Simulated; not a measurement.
# C_Sr in SrO (Fm-3m): charge-transition levels and formation energies

Aim: at which Fermi levels does C_Sr in SrO (Fm-3m) change its charge? The model is a cell of 54 host atoms with 1 Sr taken out and 1 C put in.

Calculated with an electronic-structure code; place-levels on r2SCAN runs: charge-transition levels and formation energies with image-charge correction and potential alignment at the atomic sites; PAW set soft_1.

### 1. The structure

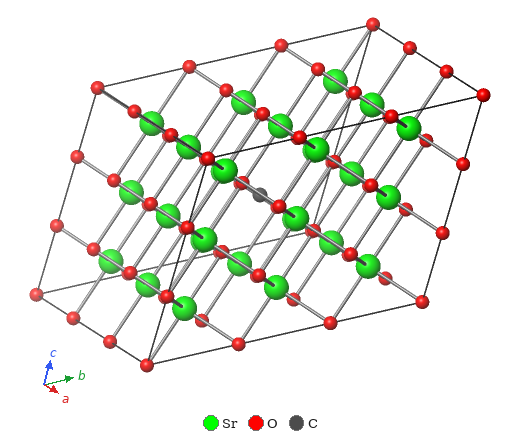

Start, viewed slightly off an axis; strontium green, oxygen red, carbon dark grey. Bonds to atoms that aren't drawn are left out. Some periodic images of atoms are drawn too.

The cell holds 54 atoms: 26 Sr, 27 O and 1 C. Cell: a = 10.947 Å, b = 10.947 Å, c = 10.947 Å, α = 60.0°, β = 60.0°, γ = 60.0°. It derives from SrO (space group Fm-3m). Nearest the centre at fractional (0.500, 0.500, 0.500): C27 at 0.00 Å, O30 at 2.58 Å, O36 at 2.58 Å, O52 at 2.58 Å, O48 at 2.58 Å, O46 at 2.58 Å, O34 at 2.58 Å, Sr11 at 3.65 Å.

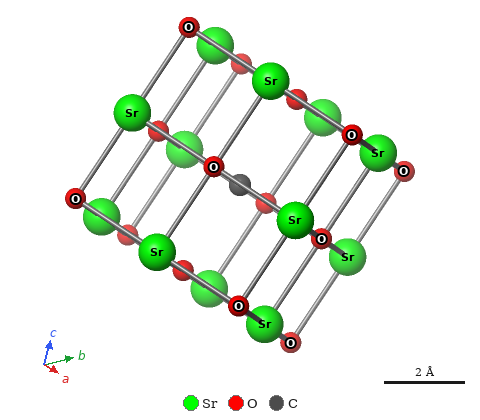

The atoms within 5 Å of the centre.

Coordinates:

```xyz
54
Lattice="0.0000 7.7404 7.7404 7.7404 0.0000 7.7404 7.7404 7.7404 0.0000" Properties=species:S:1:pos:R:3 pbc="T T T"
Sr    2.5801    2.5801    2.5801
O     0.0000    0.0000    0.0000
Sr    5.1603    5.1603    2.5801
O     2.5801    2.5801    0.0000
Sr    7.7404    7.7404    2.5801
O     5.1603    5.1603    0.0000
Sr    5.1603    2.5801    5.1603
O     2.5801    0.0000    2.5801
Sr    7.7404    5.1603    5.1603
O     5.1603    2.5801    2.5801
Sr   10.3205    7.7404    5.1603
O     7.7404    5.1603    2.5801
Sr    7.7404    2.5801    7.7404
O     5.1603    0.0000    5.1603
Sr   10.3205    5.1603    7.7404
O     7.7404    2.5801    5.1603
Sr   12.9007    7.7404    7.7404
O    10.3205    5.1603    5.1603
Sr    2.5801    5.1603    5.1603
O     0.0000    2.5801    2.5801
Sr    5.1603    7.7404    5.1603
O     2.5801    5.1603    2.5801
Sr    7.7404   10.3205    5.1603
O     5.1603    7.7404    2.5801
Sr    5.1603    5.1603    7.7404
O     2.5801    2.5801    5.1603
C     7.7404    7.7404    7.7404
O     5.1603    5.1603    5.1603
Sr   10.3205   10.3205    7.7404
O     7.7404    7.7404    5.1603
Sr    7.7404    5.1603   10.3205
O     5.1603    2.5801    7.7404
Sr   10.3205    7.7404   10.3205
O     7.7404    5.1603    7.7404
Sr   12.9007   10.3205   10.3205
O    10.3205    7.7404    7.7404
Sr    2.5801    7.7404    7.7404
O     0.0000    5.1603    5.1603
Sr    5.1603   10.3205    7.7404
O     2.5801    7.7404    5.1603
Sr    7.7404   12.9007    7.7404
O     5.1603   10.3205    5.1603
Sr    5.1603    7.7404   10.3205
O     2.5801    5.1603    7.7404
Sr    7.7404   10.3205   10.3205
O     5.1603    7.7404    7.7404
Sr   10.3205   12.9007   10.3205
O     7.7404   10.3205    7.7404
Sr    7.7404    7.7404   12.9007
O     5.1603    5.1603   10.3205
Sr   10.3205   10.3205   12.9007
O     7.7404    7.7404   10.3205
Sr   12.9007   12.9007   12.9007
O    10.3205   10.3205   10.3205
```

Known beforehand: the electronic dielectric constant, 3.86, and the static one, 21.43, computed on the host (DFPT, PBEsol, on the r2SCAN cell), and a cell off the functional's own equilibrium shifts the ionic part.

The cell's shortest repeat is 10.9 Å.

### 2. Charge states

Levels follow from differences of total energies between charge states, each relaxed by itself.

Each atom starts 0.05 Å or so off its site in a random direction: a symmetric start keeps its symmetry, and would miss off-centre moves and Jahn–Teller distortions. Forces are taken at one point at (¼, ¼, ¼). The cell holds 1 electron more than the neutral one, with a uniform background that keeps it neutral on the whole. The electron count is odd, so at least one spin is unpaired; this run locks the moment at 1 μB.

The sampling was tested on the host first: at the k-points planned (1x1x1 shifted 0.25 0.25 0.25) its energy lies 0.003 eV an atom from the dense-mesh value, under the bound of 0.02 eV set for this test; that bounds the host's error, not the defect's.

One of the inputs; charge, spin and start change from state to state.

The input, qm1_M1.relax/input.yaml:

```yaml
crystal:
  lattice:
    - [0.0, 2.58013597, 2.58013597]
    - [2.58013597, 0.0, 2.58013597]
    - [2.58013597, 2.58013597, 0.0]
  atoms:
    - { symbol: Sr, position: [0.5, 0.5, 0.5] }
    - { symbol: O, position: [0.0, 0.0, 0.0] }
  supercell: [3, 3, 3]
  defects: [{ substitution: { at: 26, symbol: C } }]
total_charge: -1
basis:
  ecutwfc: 500
  xc_grid: 2
hamiltonian:
  xc: r2scan
  pseudopotentials: { kind: paw, paw: { folder: soft_1 } }
kpoints:
  mp_grid: { grid: [1, 1, 1], shift: [0.25, 0.25, 0.25] }
magnetization:
  spin_polarized: true
  initial_magnetization: 1
  spin_locking: { lock_magnetization: hard }
scf:
  occupations: { method: fixed }
  max_iter: 80
output:
  forces: true
  charged_corrections: { epsilon: 3.86, static_epsilon: 21.43 }
relax:
  f_tol: 0.02
  max_steps: 80
  random_displacement: { amplitude: 0.05, seed: 3465 }
checkpoint:
  write: "../qm1_M1.relax.run"
  compress: false
  write_wavefunctions: true
  write_every: 100000
```

The run is started by

```sh
$ dft run input.yaml --threads 8 --pin off --max-ram 15073MiB --backend cpu --events-out ev --progress --plain --runs-dir out
```

Defect states can disperse in a cell of this size, so the energy is taken again at a 2×2×2 shifted mesh, on the relaxed structure.

The run of this state that the levels use, under r2SCAN:

The input, qm1_M1.point/input.yaml:

```yaml
crystal:
  checkpoint: "../qm1_M1.relax.run"
  host: checkpoint
total_charge: -1
basis:
  ecutwfc: 500
  xc_grid: 2
hamiltonian:
  xc: r2scan
  pseudopotentials: { kind: paw, paw: { folder: soft_1 } }
kpoints:
  mp_grid: { grid: [2, 2, 2], shift: [0.5, 0.5, 0.5] }
magnetization:
  spin_polarized: true
  initial_magnetization: 1
  spin_locking: { lock_magnetization: hard }
scf:
  occupations: { method: fermi_dirac, width: 0.01 }
  max_iter: 80
output:
  forces: true
  eigenvalues: true
  charged_corrections:
    epsilon: 3.86
    static_epsilon: 21.43
    defect_position: [0.5, 0.5, 0.5]
  eigenstates: { localisation: true }
  populations: true
  efg: {}
checkpoint:
  read: "../qm1_M1.relax.run"
  write: "../qm1_M1.point.run"
  compress: false
  write_wavefunctions: false
  write_every: 100000
```

Relaxations under r2SCAN at one point at (¼, ¼, ¼); times on 8 threads of Arm Neoverse V1, shared host:

| charge | moment (μB) | occupations | outcome | steps | largest displacement against the far atoms (Å) | time |
| --- | --- | --- | --- | --- | --- | --- |
| −1 | 1 | fixed | converged | 15 | 1.45 | 7.6 min |
| 0 | 0 | fixed | converged | 14 | 0.84 | 2.6 min |
| +1 | 1 | fixed | converged | 19 | 0.90 | 11 min |
| +2 | 0 | fixed | not converged | - | - | 54 s |
| +2 | 0 | fermi-dirac | converged | 23 | 1.22 | 5.7 min |
| +2 | 2 | fixed | converged | 18 | 0.90 | 10 min |

Single points under r2SCAN at a 2×2×2 shifted mesh; times on 8 threads of Arm Neoverse V1, shared host:

| charge | moment (μB) | occupations | outcome | time |
| --- | --- | --- | --- | --- |
| −1 | 1 | fermi-dirac | converged | 3.8 min |
| 0 | 0 | fermi-dirac | converged | 73 s |
| +1 | 1 | fermi-dirac | converged | 2.7 min |
| +2 | 0 | fermi-dirac | converged | 75 s |
| +2 | 2 | fermi-dirac | converged | 4.5 min |

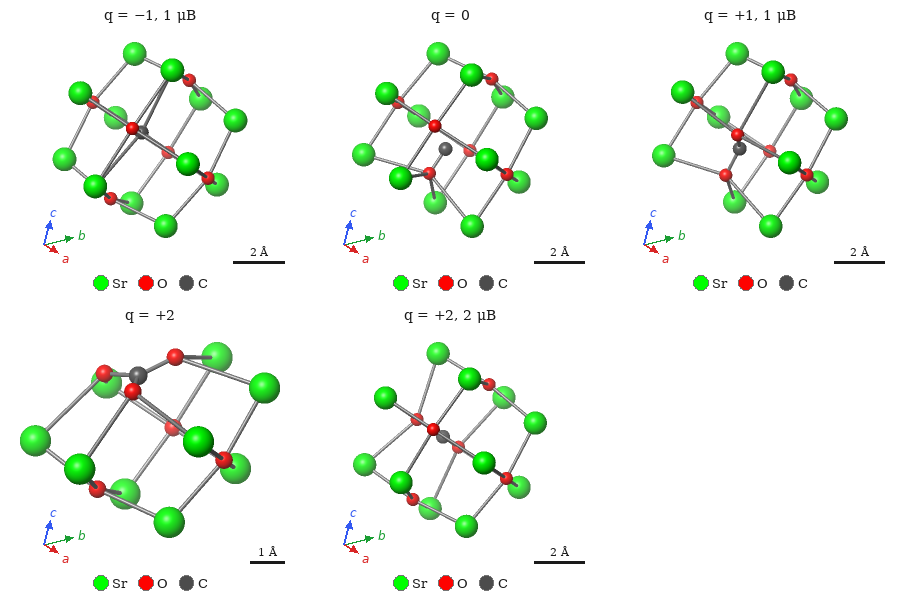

The structures near the centre after relaxation with r2SCAN, by charge.

Distances (Å) from C27 to the nearest atoms after relaxation with r2SCAN:

| charge | moment (μB) | 1. | 2. | 3. | 4. | 5. | 6. |
| --- | --- | --- | --- | --- | --- | --- | --- |
| −1 | 1 | O 1.25 | Sr 2.88 | Sr 2.89 | Sr 2.94 | Sr 3.02 | O 3.11 |
| 0 | 0 | O 1.18 | O 2.81 | O 2.81 | O 2.82 | O 2.82 | O 3.37 |
| +1 | 1 | O 1.26 | O 1.26 | O 2.91 | O 2.92 | Sr 3.02 | Sr 3.37 |
| +2 | 0 | O 1.30 | O 1.30 | O 1.30 | Sr 2.95 | Sr 2.95 | Sr 2.95 |
| +2 | 2 | O 1.26 | O 1.26 | O 2.92 | O 2.94 | Sr 3.02 | Sr 3.37 |

### 3. Placing the levels, r2SCAN

A charged cell interacts with its images and the background, and its potential has another zero than the host's. place-levels removes the first by a point-charge model, screened by the static dielectric constant since the ions have relaxed around the charge, and the second by comparing potentials at atoms far from the defect.

The host is a run of the defect-free crystal in the same cutoffs, grids and k-points, so that basis and sampling errors cancel in part in the differences. Its band edges come from a run of the primitive cell that searches the zone for them. Chemical potentials are energies per atom of Sr (fcc) and C (diamond), run with the same functional and cutoff. Carbon is taken as diamond, which semilocal functionals can put about 0.1 eV an atom over graphite.

The input, levels.point.yaml:

```yaml
host:
  run: host.point.run
  levels_from: { run: edges.point.run }
states: [qm1_M1.point.run, q0.point.run, qp1_M1.point.run, qp2.point.run, qp2_M2.point.run]
geometry_from:
  qm1_M1.point.run: qm1_M1.relax.run
  q0.point.run: q0.relax.run
  qp1_M1.point.run: qp1_M1.relax.run
  qp2.point.run: qp2.relax_smeared.run
  qp2_M2.point.run: qp2_M2.relax.run
chemical_potentials:
  Sr:
    energy: -3555.131429
    dataset: "<sha256 of the dataset>"
  C:
    energy: -251.553391
    dataset: "<sha256 of the dataset>"
epsilon: 3.86
static_epsilon: 21.43
vertical:
  - { from: qm1_M1.point.run, to: qm1_M1.point_neutral.run }
  - { from: qp1_M1.point.run, to: qp1_M1.point_neutral.run }
  - { from: qp2.point.run, to: qp2.point_neutral.run }
  - { from: qp2_M2.point.run, to: qp2_M2.point_neutral.run }
```

The run is started by

```sh
$ dft place-levels levels.point.yaml -- --threads 8 --pin off --max-ram 15073MiB
```

Numbers of over 12 decimals in the logs are rounded to 6 here.

Output:

```text
[... repeated set-up lines and file paths are left out, and long positions are rounded to six places ...]
(+2/+1) 3.496 eV above the valence edge, 0.303 eV under the conduction edge; not on the lower envelope
(+1/0) 1.992 eV above the valence edge, 1.807 eV under the conduction edge; not on the lower envelope
(0/-1) 2.612 eV above the valence edge, 1.186 eV under the conduction edge; not on the lower envelope
(+2/-1) 2.700 eV above the valence edge, 1.099 eV under the conduction edge: charges between them are lowest nowhere
formation energy of charge +2: +2.452 eV with the Fermi level at the valence edge
formation energy of charge +1: +5.948 eV with the Fermi level at the valence edge
formation energy of charge 0: +7.940 eV with the Fermi level at the valence edge
formation energy of charge -1: +10.552 eV with the Fermi level at the valence edge
vertical -1 to 0: no energy, since no alignment is typed
  the change from vertical[0].from (qm1_M1.point.run) to vertical[0].to (qm1_M1.point_neutral.run): by its potential at epsilon 3.86 it stands at 0.608 0.393 0.612, with an rms radius of about 2.1 Å (1.2 1.2 1.2 Å across the planes of the cell's vectors); [...]
vertical +1 to 0: no energy, since no alignment is typed
  the change from vertical[1].from (qp1_M1.point.run) to vertical[1].to (qp1_M1.point_neutral.run): by its potential at epsilon 3.86 it stands at 0.599 0.402 0.499, with an rms radius of about 1.4 Å (0.9 0.9 0.7 Å across the planes of the cell's vectors); [...]
vertical +2 to 0: no energy, since no alignment is typed
[...]
states[4] (qp2_M2.point.run): levels filled in part (TS 0.008 eV): its energy is of no whole electron's
  of states[3] (qp2.point.run): it parts from the run at its places by a charge that spreads by about 3.2 Å along one vector (1.5 Å or more is wide), by its potential at epsilon 3.86, taken for that of held ions (one typed too small widens it), where the cell [...]
  of states[2] (qp1_M1.point.run): its alignment with the host at atomic sites is doubtful: the cell is too small to show whether the defect's potential has decayed: take a larger one; stability_check_not_made
  of states[1] (q0.point.run): its alignment with the host at atomic sites is doubtful: the cell is too small to show whether the defect's potential has decayed: take a larger one
  of states[0] (qm1_M1.point.run): its alignment with the host at atomic sites is doubtful: the cell is too small to show whether the defect's potential has decayed: take a larger one; stability_check_not_made
  of states[4] (qp2_M2.point.run): it parts from the run at its places by a charge that spreads by about 1.8 Å along one vector (1.5 Å or more is wide), by the spins about the atoms, where the cell does not tell a trapped carrier from a band state. [...]
  of vertical[0].from (qm1_M1.point.run): stability_check_not_made
  of vertical[1].from (qp1_M1.point.run): stability_check_not_made
  of vertical[2].from (qp2.point.run): it parts from the run at its places by a charge that spreads by about 3.2 Å along one vector (1.5 Å or more is wide), by its potential at epsilon 3.86, taken for that of held ions (one typed too small widens it), where [...]
  vertical[2].to (qp2.point_neutral.run): levels filled in part (TS 0.001 eV): its energy is of no whole electron's
  vertical[3].from (qp2_M2.point.run): levels filled in part (TS 0.008 eV): its energy is of no whole electron's
  of vertical[3].from (qp2_M2.point.run): its moments are held at its close (magnetization.spin_locking), by a field of 0.060 eV a Bohr magneton, and its energy and levels are of the state that this holds: a run that lets them go can end lower; [...]
```

Run time: 0.73 s. Hardware: 8 threads of Arm Neoverse V1, shared host.

Levels between the charges placed, in eV above the valence top:

|  | gap (eV) | (+2/+1) | (+1/0) | (0/−1) |
| --- | --- | --- | --- | --- |
| r2SCAN | 3.80 | 3.50 | 1.99 | 2.61 |

Corrections by state:

| charge | moment (μB) | image terms and alignment (eV) | band filling (eV) | ε used | over the lowest of its charge, as the program ranks them, band filling apart (eV) |
| --- | --- | --- | --- | --- | --- |
| +2 | 0.0 | -0.108 | - | 21.43 | 0.000 |
| +1 | 1.0 | -0.163 | - | 21.43 | 0.000 |
| 0 | 0.0 | 0.000 | - | - | 0.000 |
| −1 | 1.0 | 0.409 | - | 21.43 | 0.000 |
| +2 | 2.0 | -0.190 | - | 21.43 | 3.673 |

The charged structures listed were also run neutral, and place-levels reads from each pair, by the potential or the spins, how wide the charge is by which they differ; that can be the carrier of either run.

| charge | rms radius (Å) | spread where it is widest against the cell (Å) | wide from (Å) | reading |
| --- | --- | --- | --- | --- |
| +2 | 5.0 | 3.15 | 1.55 | wide |
| +1 | 1.4 | 0.89 | 1.55 | narrow |
| −1 | 2.1 | 1.22 | 1.55 | narrow |

The neutral runs of these pairs need not share the spin of the lowest neutral state, and very wide values only mean spread over the cell.

From the program's caveats on the states, each cut to its opening words:

- charge +2: it parts from the run at its places by a charge that spreads by about 3.2 Å along one vector (1.5 Å or more is wide), by its potential at epsilon 3.86, taken [...]
- charge +2, +1 (1 μB), 0, −1 (1 μB), +2 (2 μB): its alignment with the host at atomic sites is doubtful: the cell is too small to show whether the defect's potential has decayed: take a larger one
- charge +1 (1 μB), −1 (1 μB), +2 (2 μB): flagged: stability check not made
- charge +2 (2 μB): it parts from the run at its places by a charge that spreads by about 1.8 Å along one vector (1.5 Å or more is wide), by the spins about the atoms, where the [...]
- charge +2 (2 μB): its moments are held at its close (magnetization.spin_locking), by a field of 0.060 eV a Bohr magneton, and its energy and levels are of the state that this [...]

Chemical potentials of the elements' reference phases, run alike. Formation energy by charge state (elemental references; gap 3.80 eV):

| charge | at valence top (eV) | at conduction bottom (eV) | correction included (eV) |
| --- | --- | --- | --- |
| +2 | 2.45 | 10.05 | -0.11 |
| +1 | 5.95 | 9.75 | -0.16 |
| 0 | 7.94 | 7.94 | 0.00 |
| −1 | 10.55 | 6.75 | 0.41 |

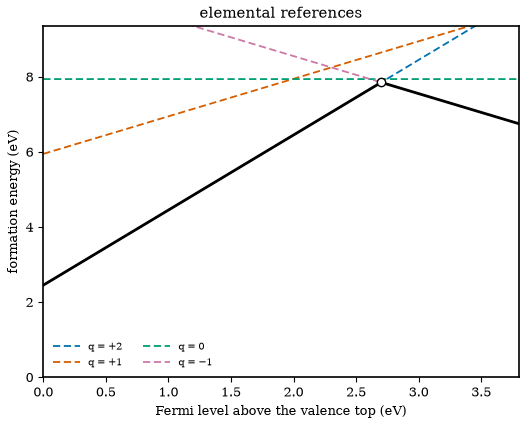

Formation energy against Fermi level; the thick line follows the lowest charge state and circles mark the transition levels.

Charge transition levels, in eV, zero at the valence-band top of the host:

|  | conduction bottom | valence top |
| --- | --- | --- |
| C_Sr | 3.80 | 0.00 |

|  | level | energy (eV) |
| --- | --- | --- |
| C_Sr | (+2/−1) | 2.70 |

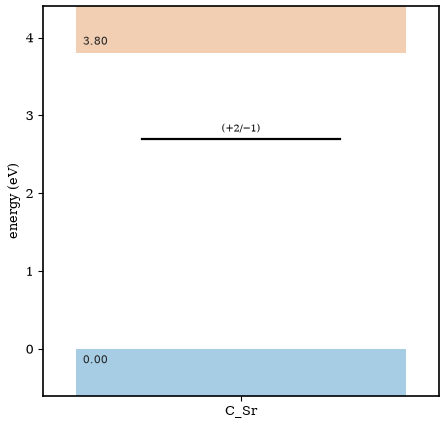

Charge transition levels. Shaded: valence and conduction bands.

### 4. What came out

```yaml
gap_of_the_host: 3.80 eV (r2SCAN)
level_plus_2_plus_1: 3.50 eV above the valence top, not a change between lowest states
level_plus_1_over_0: 1.99 eV above the valence top, not a change between lowest states
level_0_minus_1: 2.61 eV above the valence top, not a change between lowest states
level_plus_2_minus_1: 2.70 eV above the valence top
lowest_of_the_charges_placed_just_above_the_valence_top_0p02_ev: +2
lowest_of_the_charges_placed_just_below_the_conduction_bottom_0p02_ev: −1
lowest_formation_energy_at_mid_gap_of_the_charges_run_elemental_references: 6.25 eV
```

In words: Of the charges placed (−1, 0, +1 and +2), the lowest changes at 2.70 eV (+2/−1) above the valence top, in a gap of 3.80 eV. (+2/−1) passes over charge 0 and +1, which lies 0.09 and 0.80 eV above the two there; a lower structure or spin state of it, if missed, would change that. Charges above +2 and below −1 were not placed, so these runs say nothing of levels that involve them. States placed: +2 at 0 μB and 2 μB; +1 at 1 μB; 0 at 0 μB; −1 at 1 μB. Other spin states or structures, where not listed, weren't placed. At charge −1, +1 and +2 the atom put in ends up to 1.4 Å from its starting place, so the name tells the start alone and the levels can join different sites. C is taken at its element; compounds, which aren't counted here, bound the chemical potentials and would shift these formation energies. The program doubts the alignment of potentials for at least one state, a sign that the cell is small. Keep in mind: r2SCAN makes the gap too small and tends to spread out bound carriers; where a gas molecule sets a chemical potential or the host's formation energy, its binding is uncorrected.

[Logs are printed without paths, hosts, clocks, repeated set-up lines and the standing remarks that a program may print on its own settings, such as how far it seeks lower states.]

[Hosts, paths, dates, database ids (printed as entryN), source tags and the programs' standing remarks are cut or masked in the printed files.]

[Where a table of states has a column of steps, it counts the stored structures, which are thinned; the runs took as many ionic steps or more.]

[A defect's name tells the site on which it was built; relaxed atoms can leave that site.]

[For some hosts the program warned that the k-mesh of the response run may be too coarse for force constants and the static dielectric constant; such warnings are not shown here.]
